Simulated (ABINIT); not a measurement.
# Quasiparticle gap of KIO3 (R3) in ABINIT, part 2 of 3

Aim: the G0W0 gap of KIO3 (R3) on PBEsol, step by step.

ABINIT 10.8.3; PBEsol and many-body steps on it, plane waves. Known limits of the many-body steps: not at the basis limit; no spin-orbit coupling; coarse k mesh.

So far. Step 2 (Ground state): The gap is direct, at (0.500, 0.500, 0.500).

**3. Bands along the symmetry lines**

Level of this step: DFT, PBEsol, plane waves, norm-conserving pseudopotentials (ABINIT).

The cheap functional maps the bands first; the places of the edges decide which points the dearer methods must see.

Contents of run.abi:

```
acell 3*1.0 Angstrom
rprim 
  3.155098949409 1.821597227778 2.678999402088
  -3.155098949409 1.821597227778 2.678999402088
  0.000000000000 -3.643194455506 2.678999402123
ntypat 3
znucl 19 53 8
natom 5
typat 1 2 3 3 3
xred 
  0.505789000000 0.505789000000 0.505789000000
  0.004742000000 0.004742000000 0.004742000000
  0.599984000000 0.035378000000 0.057337000000
  0.035378000000 0.057337000000 0.599984000000
  0.057337000000 0.599984000000 0.035378000000
pp_dirpath "pseudos"
pseudos "K.upf, I.upf, O.upf"
ecut 36
iscf -2
irdden 1
kptopt 0
nkpt 59
kpt 
  0.00000000 0.00000000 0.00000000
  0.06250000 0.06250000 0.06250000
  0.12500000 0.12500000 0.12500000
  0.18750000 0.18750000 0.18750000
  0.25000000 0.25000000 0.25000000
  0.31250000 0.31250000 0.31250000
  0.37500000 0.37500000 0.37500000
  0.43750000 0.43750000 0.43750000
  0.50000000 0.50000000 0.50000000
  0.50313851 0.49686149 0.50000000
  0.50627702 0.49372298 0.50000000
  0.50941553 0.49058447 0.50000000
  0.51255404 0.48744596 0.50000000
  0.51569255 0.48430745 0.50000000
  0.51883106 0.48116894 0.50000000
  0.52196957 0.47803043 0.50000000
  0.52510808 0.47489192 0.50000000
  0.50000000 -0.47489192 0.47489192
  0.50000000 -0.41553043 0.41553043
  0.50000000 -0.35616894 0.35616894
  0.50000000 -0.29680745 0.29680745
  0.50000000 -0.23744596 0.23744596
  0.50000000 -0.17808447 0.17808447
  0.50000000 -0.11872298 0.11872298
  0.50000000 -0.05936149 0.05936149
  0.50000000 0.00000000 0.00000000
  0.43750000 0.00000000 0.00000000
  0.37500000 0.00000000 0.00000000
  0.31250000 0.00000000 0.00000000
  0.25000000 0.00000000 0.00000000
  0.18750000 0.00000000 0.00000000
  0.12500000 0.00000000 0.00000000
  0.06250000 0.00000000 0.00000000
  0.00000000 0.00000000 0.00000000
  0.06093075 -0.06093075 0.00000000
  0.12186149 -0.12186149 0.00000000
  0.18279223 -0.18279223 0.00000000
  0.24372298 -0.24372298 0.00000000
  0.30465372 -0.30465372 0.00000000
  0.36558447 -0.36558447 0.00000000
  0.42651522 -0.42651522 0.00000000
  0.48744596 -0.48744596 -0.00000000
  0.51255404 0.00000000 0.48744596
  0.51098478 0.00000000 0.48901522
  0.50941553 0.00000000 0.49058447
  0.50784628 0.00000000 0.49215372
  0.50627702 0.00000000 0.49372298
  0.50470777 0.00000000 0.49529224
  0.50313851 0.00000000 0.49686149
  0.50156926 0.00000000 0.49843075
  0.50000000 0.00000000 0.50000000
  0.43750000 0.00000000 0.43750000
  0.37500000 0.00000000 0.37500000
  0.31250000 0.00000000 0.31250000
  0.25000000 0.00000000 0.25000000
  0.18750000 0.00000000 0.18750000
  0.12500000 0.00000000 0.12500000
  0.06250000 0.00000000 0.06250000
  0.00000000 0.00000000 0.00000000
istwfk *1
nband 24
nbdbuf 2
tolwfr 1e-08
nstep 40
prtwf 0
prtvol 0
indata_prefix "in"
outdata_prefix "out"
tmpdata_prefix "tmp"
```

Command:

```sh
OMP_NUM_THREADS=1 mpirun -n 4 abinit run.abi > log
```

Numbers of over 12 decimals in the logs are rounded to 6 here.

The log of the run:

```text
.Version 10.8.3 of ABINIT. v10.8.2 released Aug 2026.

 Symmetries : space group R3 (#146); Bravais hR (rhombohedral)
[... echo of the input left out ...]
== DATASET  1 ==================================================================
-   mpi_nproc: 4, omp_nthreads: 1 (-1 if OMP is not activated)

--- !DatasetInfo
iteration_state: {dtset: 1, }
dimensions: {natom: 5, nkpt: 59, mband: 24, nsppol: 1, nspinor: 1, nspden: 1, mpw: 6466, }
cutoff_energies: {ecut:  36.0, pawecutdg:  -1.0, }
electrons: {nelect:   3.40000000E+01, charge:   0.00000000E+00, occopt:   1.00000000E+00, tsmear:   1.00000000E-02, }

 Real(R)+Recip(G) space primitive vectors, cartesian coordinates (Bohr,Bohr^-1):
 R(1)=  5.9622729  3.4423199  5.0625752  G(1)=  0.0838606  0.0484170  0.0658426
 R(2)= -5.9622729  3.4423199  5.0625752  G(2)= -0.0838606  0.0484170  0.0658426
 R(3)=  0.0000000 -6.8846397  5.0625752  G(3)=  0.0000000 -0.0968339  0.0658426
 Unit cell volume ucvol=  6.2342729E+02 bohr^3
 Angles (23,13,12)=  8.84851769E+01  8.84851769E+01  8.84851769E+01 degrees

 getcut: wavevector=  0.0000  0.0000  0.0000  ngfft=  48  48  48
         ecut(hartree)=     36.000   => boxcut(ratio)=   2.08007

--- Pseudopotential description ------------------------------------------------
- K Generated using ONCVPSP code by D. R. Hamann
- 19.00000   9.00000  180301                  znucl, zion, pspdat
12 -116133 2 -1 2250                          pspcod,pspxc,lmax,lloc,mmax
     nproj     2     2     2
  pspatm : epsatm=    8.32504554
         --- l  ekb(1:nproj) -->
             0   10.921326    0.816676
             1    4.431000    0.560368
             2   -3.384038   -1.043186
 pspatm: atomic psp has been read  and splines computed

- I Generated using ONCVPSP code by D. R. Hamann
- 53.00000   7.00000  180301                  znucl, zion, pspdat
12 -116133 2 -1 1182                          pspcod,pspxc,lmax,lloc,mmax
     nproj     2     2     2
  pspatm : epsatm=   18.14238455
         --- l  ekb(1:nproj) -->
[...]
pspatm: atomic psp has been read  and splines computed

- O Generated using ONCVPSP code by D. R. Hamann
-  8.00000   6.00000  180301                  znucl, zion, pspdat
12 -116133 2 -1 936                           pspcod,pspxc,lmax,lloc,mmax
     nproj     2     2     1
  pspatm : epsatm=    6.22910120
         --- l  ekb(1:nproj) -->
[...]
2   -1.335834
 pspatm: atomic psp has been read  and splines computed

--------------------------------------------------------------------------------

================================================================================
 prteigrs : about to open file out_EIG
 Non-SCF case, kpt    1 (  0.00000  0.00000  0.00000), residuals and eigenvalues=
  3.74E-09  6.38E-09  6.66E-09  8.27E-09  6.73E-09  3.28E-09  5.00E-09  4.95E-09
[...]
Non-SCF case, kpt   58 (  0.06250  0.00000  0.06250), residuals and eigenvalues=
[...]
Non-SCF case, kpt   59 (  0.00000  0.00000  0.00000), residuals and eigenvalues=
[...]
1.2361E-02  2.2161E-02  2.2519E-02  2.2519E-02  3.1971E-02  2.5146E-01
  3.0771E-01  3.0771E-01  3.2727E-01  3.4716E-01  3.4716E-01  3.9880E-01

--- !ResultsGS
iteration_state: {dtset: 1, }
comment   : Summary of ground state results
lattice_vectors:
- [  5.9622729,   3.4423199,   5.0625752, ]
- [ -5.9622729,   3.4423199,   5.0625752, ]
- [  0.0000000,  -6.8846397,   5.0625752, ]
lattice_lengths: [   8.54564,    8.54564,    8.54564, ]
lattice_angles: [ 88.485,  88.485,  88.485, ] # degrees, (23, 13, 12)
lattice_volume:   6.2342729E+02
convergence: {deltae:  0.000E+00, res2:  0.000E+00, residm:  9.983E-09, diffor:  0.000E+00, }
etotal    :  -9.23210202E+01
entropy   :   0.00000000E+00
fermie    :   7.03256829E-02
cartesian_stress_tensor: null
pressure_GPa: null
xred      :
- [  5.0579E-01,   5.0579E-01,   5.0579E-01,  K]
- [  4.7420E-03,   4.7420E-03,   4.7420E-03,  I]
- [  5.9998E-01,   3.5378E-02,   5.7337E-02,  O]
- [  3.5378E-02,   5.7337E-02,   5.9998E-01,  O]
- [  5.7337E-02,   5.9998E-01,   3.5378E-02,  O]
cartesian_forces: null
force_length_stats: {min: null, max: null, mean: null, }

 Integrated electronic density in atomic spheres:
 ------------------------------------------------
 Atom  Sphere_radius  Integrated_density
[...]
================================================================================

 ----iterations are completed or convergence reached----

 Mean square residual over all n,k,spin=   66.450E-10; max=  99.832E-10
 reduced coordinates (array xred) for    5 atoms
[...]
0.035378000000      0.057337000000      0.599984000000
       0.057337000000      0.599984000000      0.035378000000

 cartesian coordinates (angstrom) at end:
    1      0.000000     2.529e-11     4.065025
    2     -0.000000     2.4e-13     0.038111
    3      1.781388     0.948484     1.855740
    4     -0.069283    -2.016969     1.855740
    5     -1.712105     1.068485     1.855740
 length scales=  1.889726125908  1.889726125908  1.889726125908 bohr
              =  1.000000000000  1.000000000000  1.000000000000 angstroms
 prteigrs : about to open file out_EIG
 Eigenvalues (hartree) for nkpt=  59  k points:
 kpt#   1, nband= 24, wtk=  1.00000, kpt=  0.0000  0.0000  0.0000 (reduced coord)
[...]
kpt#   2, nband= 24, wtk=  1.00000, kpt=  0.0625  0.0625  0.0625 (reduced coord)
[...]
kpt#   3, nband= 24, wtk=  1.00000, kpt=  0.1250  0.1250  0.1250 (reduced coord)
[...]
kpt#  58, nband= 24, wtk=  1.00000, kpt=  0.0625  0.0000  0.0625 (reduced coord)
[...]
kpt#  59, nband= 24, wtk=  1.00000, kpt=  0.0000  0.0000  0.0000 (reduced coord)
[...]
-0.15651   -0.15651   -0.14885    0.01236    0.01236    0.02216    0.02252    0.02252
   0.03197    0.25146    0.30771    0.30771    0.32727    0.34716    0.34716    0.39880

== END DATASET(S) ==============================================================
================================================================================

 -outvars: echo values of variables after computation  --------
            nband          24
             nkpt          59
          spgroup         146
 [... the other variables as echoed above ...]

 Calculation completed.
```

Elapsed: 63 s, on 4 MPI ranks of Arm Neoverse V1, shared host; peak memory 0.41 GiB.

Numbers from this step:

* gap: 2.457 eV
* k of the valence top: 0.5, 0.5, 0.5
* k of the conduction bottom: 0.5, 0.5, 0.5
* least direct gap: 2.457 eV

The gap is 2.457 eV, as in the run before at this level.

The electronic bands at the labelled points (eV, zero at the top of the highest filled band):

```
     point  band 14  band 15  band 16  band 17  band 18  band 19  band 20  band 21
         Γ    -1.31    -1.30    -1.30    -1.04     4.93     6.46     6.46     6.99
         T    -0.92    -0.92    -0.60     0.00     2.46     2.46     3.75     8.03
        H2    -0.94    -0.92    -0.60    -0.01     2.47     2.48     3.77     8.03
jump to H0    -0.94    -0.92    -0.60    -0.01     2.47     2.48     3.77     8.03
         L    -1.47    -1.34    -1.14    -1.06     3.92     6.08     6.24     7.23
         Γ    -1.31    -1.30    -1.30    -1.04     4.93     6.46     6.46     6.99
        S0    -1.40    -1.36    -0.70    -0.53     3.10     3.74     5.93     7.91
jump to S2    -1.40    -1.36    -0.70    -0.53     3.10     3.74     5.93     7.91
         F    -1.40    -1.36    -0.70    -0.53     3.10     3.73     5.93     7.91
         Γ    -1.31    -1.30    -1.30    -1.04     4.93     6.46     6.46     6.99
```

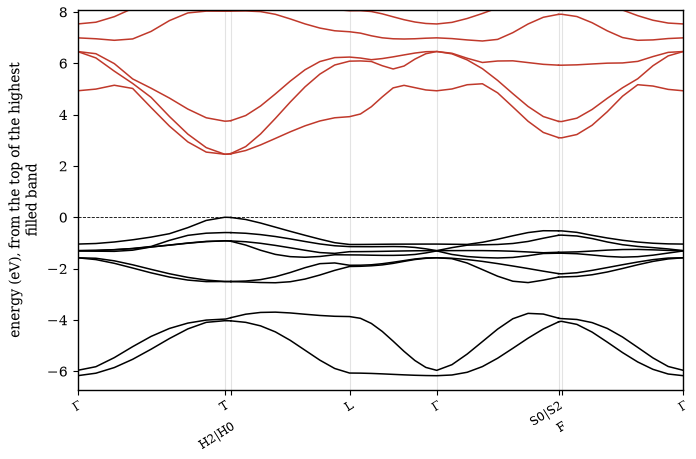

Electronic bands along the path; lines of filled and empty bands in two colours.

**4. Empty states on the mesh, 2×2×2 mesh, 84 bands**

The sums over transitions need many empty states on a uniform mesh; this step solves for them.

Contents of run.abi:

```
acell 3*1.0 Angstrom
rprim 
  3.155098949409 1.821597227778 2.678999402088
  -3.155098949409 1.821597227778 2.678999402088
  0.000000000000 -3.643194455506 2.678999402123
ntypat 3
znucl 19 53 8
natom 5
typat 1 2 3 3 3
xred 
  0.505789000000 0.505789000000 0.505789000000
  0.004742000000 0.004742000000 0.004742000000
  0.599984000000 0.035378000000 0.057337000000
  0.035378000000 0.057337000000 0.599984000000
  0.057337000000 0.599984000000 0.035378000000
pp_dirpath "pseudos"
pseudos "K.upf, I.upf, O.upf"
ecut 36
ngkpt 2 2 2
nshiftk 1
shiftk 0 0 0
kptopt 1
chksymbreak 0
iscf -2
irdden 1
istwfk *1
nband 84
nbdbuf 6
tolwfr 1e-09
nstep 60
prtvol 0
indata_prefix "in"
outdata_prefix "out"
tmpdata_prefix "tmp"
```

The log of the run:

```text
.Version 10.8.3 of ABINIT. v10.8.2 released Aug 2026.

 Symmetries : space group R3 (#146); Bravais hR (rhombohedral)
[... echo of the input left out ...]
== DATASET  1 ==================================================================
-   mpi_nproc: 4, omp_nthreads: 1 (-1 if OMP is not activated)

--- !DatasetInfo
iteration_state: {dtset: 1, }
dimensions: {natom: 5, nkpt: 4, mband: 84, nsppol: 1, nspinor: 1, nspden: 1, mpw: 6433, }
cutoff_energies: {ecut:  36.0, pawecutdg:  -1.0, }
electrons: {nelect:   3.40000000E+01, charge:   0.00000000E+00, occopt:   1.00000000E+00, tsmear:   1.00000000E-02, }

 Real(R)+Recip(G) space primitive vectors, cartesian coordinates (Bohr,Bohr^-1):
 R(1)=  5.9622729  3.4423199  5.0625752  G(1)=  0.0838606  0.0484170  0.0658426
 R(2)= -5.9622729  3.4423199  5.0625752  G(2)= -0.0838606  0.0484170  0.0658426
 R(3)=  0.0000000 -6.8846397  5.0625752  G(3)=  0.0000000 -0.0968339  0.0658426
 Unit cell volume ucvol=  6.2342729E+02 bohr^3
 Angles (23,13,12)=  8.84851769E+01  8.84851769E+01  8.84851769E+01 degrees

 getcut: wavevector=  0.0000  0.0000  0.0000  ngfft=  48  48  48
         ecut(hartree)=     36.000   => boxcut(ratio)=   2.08007

--- Pseudopotential description ------------------------------------------------
- K Generated using ONCVPSP code by D. R. Hamann
- 19.00000   9.00000  180301                  znucl, zion, pspdat
12 -116133 2 -1 2250                          pspcod,pspxc,lmax,lloc,mmax
     nproj     2     2     2
  pspatm : epsatm=    8.32504554
         --- l  ekb(1:nproj) -->
             0   10.921326    0.816676
             1    4.431000    0.560368
             2   -3.384038   -1.043186
 pspatm: atomic psp has been read  and splines computed

- I Generated using ONCVPSP code by D. R. Hamann
- 53.00000   7.00000  180301                  znucl, zion, pspdat
12 -116133 2 -1 1182                          pspcod,pspxc,lmax,lloc,mmax
     nproj     2     2     2
  pspatm : epsatm=   18.14238455
         --- l  ekb(1:nproj) -->
[...]
pspatm: atomic psp has been read  and splines computed

- O Generated using ONCVPSP code by D. R. Hamann
-  8.00000   6.00000  180301                  znucl, zion, pspdat
12 -116133 2 -1 936                           pspcod,pspxc,lmax,lloc,mmax
     nproj     2     2     1
  pspatm : epsatm=    6.22910120
         --- l  ekb(1:nproj) -->
[...]
2   -1.335834
 pspatm: atomic psp has been read  and splines computed

--------------------------------------------------------------------------------

================================================================================
 prteigrs : about to open file out_EIG
 Non-SCF case, kpt    1 (  0.00000  0.00000  0.00000), residuals and eigenvalues=
  4.67E-10  8.83E-10  2.74E-10  6.42E-10  3.79E-10  2.26E-10  7.35E-10  3.31E-10
  3.14E-10  9.66E-10  7.03E-11  5.27E-10  9.55E-10  5.64E-10  7.70E-11  5.95E-10
  4.02E-10  9.99E-10  7.33E-10  8.81E-10  7.76E-10  1.44E-10  8.75E-10  8.40E-11
[...]
1.02E-07  5.48E-09  2.07E-07  4.38E-07
 -9.5836E-01 -6.6457E-01 -5.5324E-01 -5.5324E-01 -3.5395E-01 -3.5329E-01
 -3.5329E-01 -2.8117E-01 -1.5651E-01 -1.5651E-01 -1.4885E-01  1.2361E-02
  1.2361E-02  2.2161E-02  2.2519E-02  2.2519E-02  3.1971E-02  2.5146E-01
[...]
1.4358E+00  1.4417E+00  1.4417E+00  1.4707E+00  1.4707E+00  1.4974E+00
  1.5064E+00  1.5291E+00  1.5291E+00  1.5403E+00  1.5403E+00  1.5580E+00
 prteigrs : prtvol=0 or 1, do not print more k-points.

--- !ResultsGS
iteration_state: {dtset: 1, }
comment   : Summary of ground state results
lattice_vectors:
- [  5.9622729,   3.4423199,   5.0625752, ]
- [ -5.9622729,   3.4423199,   5.0625752, ]
- [  0.0000000,  -6.8846397,   5.0625752, ]
lattice_lengths: [   8.54564,    8.54564,    8.54564, ]
lattice_angles: [ 88.485,  88.485,  88.485, ] # degrees, (23, 13, 12)
lattice_volume:   6.2342729E+02
convergence: {deltae:  0.000E+00, res2:  0.000E+00, residm:  9.987E-10, diffor:  0.000E+00, }
etotal    :  -9.23210202E+01
entropy   :   0.00000000E+00
fermie    :   7.03256829E-02
cartesian_stress_tensor: null
pressure_GPa: null
xred      :
- [  5.0579E-01,   5.0579E-01,   5.0579E-01,  K]
- [  4.7420E-03,   4.7420E-03,   4.7420E-03,  I]
- [  5.9998E-01,   3.5378E-02,   5.7337E-02,  O]
- [  3.5378E-02,   5.7337E-02,   5.9998E-01,  O]
- [  5.7337E-02,   5.9998E-01,   3.5378E-02,  O]
cartesian_forces: null
force_length_stats: {min: null, max: null, mean: null, }

 Integrated electronic density in atomic spheres:
 ------------------------------------------------
 Atom  Sphere_radius  Integrated_density
[...]
================================================================================

 ----iterations are completed or convergence reached----

 Mean square residual over all n,k,spin=   51.013E-11; max=  99.870E-11
 reduced coordinates (array xred) for    5 atoms
[...]
0.035378000000      0.057337000000      0.599984000000
       0.057337000000      0.599984000000      0.035378000000

 cartesian coordinates (angstrom) at end:
    1      0.000000     2.529e-11     4.065025
    2     -0.000000     2.4e-13     0.038111
    3      1.781388     0.948484     1.855740
    4     -0.069283    -2.016969     1.855740
    5     -1.712105     1.068485     1.855740
 length scales=  1.889726125908  1.889726125908  1.889726125908 bohr
              =  1.000000000000  1.000000000000  1.000000000000 angstroms
 prteigrs : about to open file out_EIG
 Eigenvalues (hartree) for nkpt=   4  k points:
 kpt#   1, nband= 84, wtk=  0.12500, kpt=  0.0000  0.0000  0.0000 (reduced coord)
[...]
1.28392    1.28392    1.29494    1.36028    1.36028    1.36045    1.40649    1.40649
   1.43579    1.44168    1.44168    1.47067    1.47067    1.49742    1.50639    1.52910
   1.52910    1.54032    1.54032    1.55803
 prteigrs : prtvol=0 or 1, do not print more k-points.

== END DATASET(S) ==============================================================
================================================================================

 -outvars: echo values of variables after computation  --------
            nband          84
             nkpt           4
          spgroup         146
 [... the other variables as echoed above ...]

 Calculation completed.
```

It took 20 s on 4 MPI ranks; peak memory 0.33 GiB; 78 s of CPU time.

This step gave:

```
gap                                                           : 2.457 eV
k of the valence top                                          : 0.5, 0.5, 0.5
k of the conduction bottom                                    : 0.5, 0.5, 0.5
least direct gap                                              : 2.457 eV
k points computed                                             : 4
lowest point of the top converged band, above the valence top : 38.83 eV
```

On this mesh the gap is 2.457 eV.

**5. Screening, 2×2×2 mesh, 78 bands, screening to 106.1 eV**

The RPA dielectric matrix is built and inverted for each q.

This step: RPA screening on PBEsol, plane waves, norm-conserving pseudopotentials.

run.abi: that of step 4 with these lines changed.

```diff
@@ -23,10 +23,11 @@
 chksymbreak 0
-iscf -2
-irdden 1
 istwfk *1
-nband 84
-nbdbuf 6
-tolwfr 1e-09
-nstep 60
-prtvol 0
+occopt 1
+irdwfk 1
+optdriver 3
+nband 78
+ecuteps 3.9
+inclvkb 2
+awtr 1
+symchi 1
 indata_prefix "in"
```

The log of the run:

```text
.Version 10.8.3 of ABINIT. v10.8.2 released Aug 2026.

 Symmetries : space group R3 (#146); Bravais hR (rhombohedral)
[... echo of the input left out ...]
== DATASET  1 ==================================================================
-   mpi_nproc: 4, omp_nthreads: 1 (-1 if OMP is not activated)

--- !DatasetInfo
iteration_state: {dtset: 1, }
dimensions: {natom: 5, nkpt: 4, mband: 78, nsppol: 1, nspinor: 1, nspden: 1, mpw: 6433, }
cutoff_energies: {ecut:  36.0, pawecutdg:  -1.0, }
electrons: {nelect:   3.40000000E+01, charge:   0.00000000E+00, occopt:   1.00000000E+00, tsmear:   1.00000000E-02, }

 SCREENING: Calculation of the susceptibility and dielectric matrices

 Based on a program developped by R.W. Godby, V. Olevano, G. Onida, and L. Reining.
 Incorporated in ABINIT by V. Olevano, G.-M. Rignanese, and M. Torrent.
.Using double precision arithmetic ; gwpc =  8

[... cell and pseudopotentials left out ...]
--------------------------------------------------------------------------------

 ==== K-mesh for the wavefunctions ====
 Number of points in the irreducible wedge :     4
[... list of points left out ...]
 Together with  3 symmetry operations and time-reversal symmetry
 yields     8 points in the full Brillouin Zone.

 ==== Q-mesh for the screening function ====
 Number of points in the irreducible wedge :     4
[... list of points left out ...]
 Together with  3 symmetry operations and time-reversal symmetry
 yields     8 points in the full Brillouin Zone.

 setmesh: FFT mesh size selected  =    32x   32x   32
          total number of points  =        32768

 vcoul_init : cutoff-mode = AUXILIARY_FUNCTION
 q-points for optical limit:   1
     1)      0.000010    0.000020    0.000030

- screening: taking advantage of time-reversal symmetry
- Maximum band index for partially occupied states nbvw = 17
- Remaining bands to be divided among processors   nbcw = 61
- Number of bands treated by each node ~15

 Number of electrons calculated from density =   34.0000; Expected =   34.0000
 average of density, n =  0.054537
 r_s =    1.6358
 omega_plasma =   22.5269 [eV]

 calculating chi0 at frequencies [eV] :
  1    0.000000E+00    0.000000E+00
  2    0.000000E+00    2.252694E+01

--------------------------------------------------------------------------------
  q-point number  1        q = ( 0.000000, 0.000000, 0.000000) [r.l.u.]
--------------------------------------------------------------------------------
[... chi0 elements left out ...]
 For q-point:  0.000010 0.000020 0.000030
  dielectric constant =   4.2863
  dielectric constant without local fields =   5.0708

  Average fulfillment of the sum rule on Im[epsilon] for q-point    1 :     48.96  [%]
[... wings left out ...]
  q-point number  2        q = ( 0.500000, 0.000000, 0.000000) [r.l.u.]
--------------------------------------------------------------------------------
[... chi0 elements left out ...]
  Average fulfillment of the sum rule on Im[epsilon] for q-point    2 :     57.90  [%]

 [... 2 further q-points ...]
```

Elapsed: 11 s, on 4 MPI ranks; peak memory 0.71 GiB.

Numbers from this step:

```yaml
eps_infinity_with_local_fields_on_this_mesh_along_the_program_s_q_direction: 4.286
the_same_without_local_fields: 5.071
plasma_frequency: 22.53 eV
plane_waves_in_the_screening_matrix: 251
```

Local fields lower ε∞ by 15 %. On a Γ-centred mesh this coarse the value itself is usually too large, while a short band sum pulls it down.

[end of part 2 of 3]

[Paths, hosts, dates, memory and timing lines, banners, echoed tables and standing remarks are left out of the program output.]

[Logs are printed without paths, hosts, clocks, repeated set-up lines and the standing remarks that a program may print on its own settings, such as how far it seeks lower states.]

[Runs of the session that timed out or met a known fault of the program may be left out.]

[Hosts, paths, dates, database ids (printed as entryN), source tags and the programs' standing remarks are cut or masked in the printed files.]

[G0W0 gaps are taken among the corrected bands and points alone; a level outside them can change the order at an edge.]

[Where the unnamed code stands beside ABINIT at settings called matched, ABINIT's density can come from a denser mesh and the files from another edition; pairs whose starting gaps differed by over 0.03 eV were left out, so agreement reads better than it is.]
